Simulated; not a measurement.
**VBiO4: a trial structure relaxed**

Where does VBiO4 go from the start given, structure reported for this formula (I4_1/amd, No. 141)?

Program: an electronic-structure code. Level of theory: DFT PBE, scalar-relativistic, plane waves, PAW. These are calculated values, not measurements.

### Step 1. Starting point

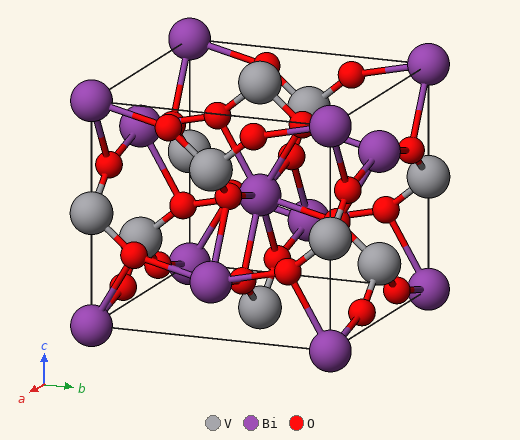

The starting structure, seen slightly off an axis (vanadium grey, bismuth purple, oxygen red). Atoms on the faces are drawn again on the opposite ones. The cell drawn here is the conventional one.

Structure file:

```
CELL_PARAMETERS angstrom
-3.65150 3.65150 3.29200
3.65150 -3.65150 3.29200
3.65150 3.65150 -3.29200
ATOMIC_POSITIONS crystal
V 0.50000 0.50000 0.00000
V 0.25000 0.75000 0.50000
Bi 0.75000 0.25000 0.50000
Bi 0.00000 0.00000 0.00000
O 0.15500 0.33300 0.82200
O 0.08300 0.76100 0.67800
O 0.51100 0.33300 0.17800
O 0.08300 0.40500 0.32200
O 0.59500 0.91700 0.67800
O 0.66700 0.84500 0.17800
O 0.23900 0.91700 0.32200
O 0.66700 0.48900 0.82200
```

### Step 2. A first look at the start

Input file input.yaml:

```yaml
crystal:
  lattice:
    - [-3.6515, 3.6515, 3.292]
    - [3.6515, -3.6515, 3.292]
    - [3.6515, 3.6515, -3.292]
  atoms:
    - { symbol: V, position: [0.5, 0.5, 0.0], spin: 2.0 }
    - { symbol: V, position: [0.25, 0.75, 0.5], spin: 2.0 }
    - { symbol: Bi, position: [0.75, 0.25, 0.5] }
    - { symbol: Bi, position: [0.0, 0.0, 0.0] }
    - { symbol: O, position: [0.155, 0.333, 0.822] }
    - { symbol: O, position: [0.083, 0.761, 0.678] }
    - { symbol: O, position: [0.511, 0.333, 0.178] }
    - { symbol: O, position: [0.083, 0.405, 0.322] }
    - { symbol: O, position: [0.595, 0.917, 0.678] }
    - { symbol: O, position: [0.667, 0.845, 0.178] }
    - { symbol: O, position: [0.239, 0.917, 0.322] }
    - { symbol: O, position: [0.667, 0.489, 0.822] }
basis:
  ecutwfc: 420
kpoints:
  mp_grid: { grid: [4, 4, 4] }
hamiltonian:
  xc: pbe
scf:
  occupations: { method: gaussian, width: 0.1 }
  lower_state_search: "off"
output:
  forces: true
  stress: true
  eigenvalues: true
  populations: true
magnetization:
  spin_polarized: true
```

Started as:

```bash
dft run input.yaml --threads 1 --pin off --max-ram 2560MiB --backend cpu --events-out ev --progress --plain --runs-dir out
```

The program printed, cut to the lines that bear on the results:

```text
[...]
SCF converged after 15 iterations
Magnetization: 0.0000 μB (52.0000 up, 52.0000 down)
Absolute magnetization: 0.0000 μB (∫|ρ↑−ρ↓|, with the PAW one-centre terms)
Spin contamination: 0.0000 ħ² per cell (⟨S²⟩ above its minimum at these occupations)
[...]
Free energy (F): -35161.278698 eV
[...]
E sigma→0 (E₀):  -35161.278698 eV
Fermi energy:    7.691378 eV
[...]
--- Forces (eV/Å), atoms counted from 1 ---
  atom   1  V      0.00000000    -0.00000000     0.00000000
  atom   2  V      0.00000000    -0.00000000     0.00000000
  atom   3  Bi     0.00000000    -0.00000000     0.00000000
  atom   4  Bi     0.00000000    -0.00000000     0.00000000
[...]
--- Stress (GPa, compression-positive) ---
        4.177595       0.000000      -0.000000
        0.000000       4.177595      -0.000000
        0.000000       0.000000       0.768261
  P = ⅓ Tr σ = 3.0412 GPa (30.412 kbar)
--- Band table (eV; the first three rows and the last of 26) ---
[...]
--- Löwdin populations: 12 sites ---
  site symbol       q [e]    m [muB]
     0      V     11.6680    -0.0000
     1      V     11.6680    -0.0000
     2     Bi     13.4022    -0.0000
     3     Bi     13.4022    -0.0000
     4      O      6.6807     0.0000
     5      O      6.6807     0.0000
     6      O      6.6807     0.0000
     7      O      6.6807     0.0000
     8      O      6.6807     0.0000
     9      O      6.6807     0.0000
    10      O      6.6807     0.0000
    11      O      6.6807     0.0000
  spilling = 0.003982 (of n_electrons = 104.000000)
```

It took 35 s on 1 thread of Arm Neoverse V2, shared host; peak memory 0.6 GiB.

By site:

| atom | Löwdin electrons |
| --- | --- |
| V1 | 11.67 |
| V2 | 11.67 |
| Bi3 | 13.40 |
| Bi4 | 13.40 |
| O5 | 6.68 |
| O6 | 6.68 |
| O7 | 6.68 |
| O8 | 6.68 |
| O9 | 6.68 |
| O10 | 6.68 |
| O11 | 6.68 |
| O12 | 6.68 |

The Löwdin counts miss 0.41 of the 104 electrons, which the atomic orbitals do not span, so they are no charges.

The probe gives pressure 3.0 GPa, largest force 1.06 eV/Å, gap on this mesh 2.96 eV. With stress or forces this large, a rough relaxation on a coarse mesh goes ahead of the careful one.

[end of part 1 of 4]
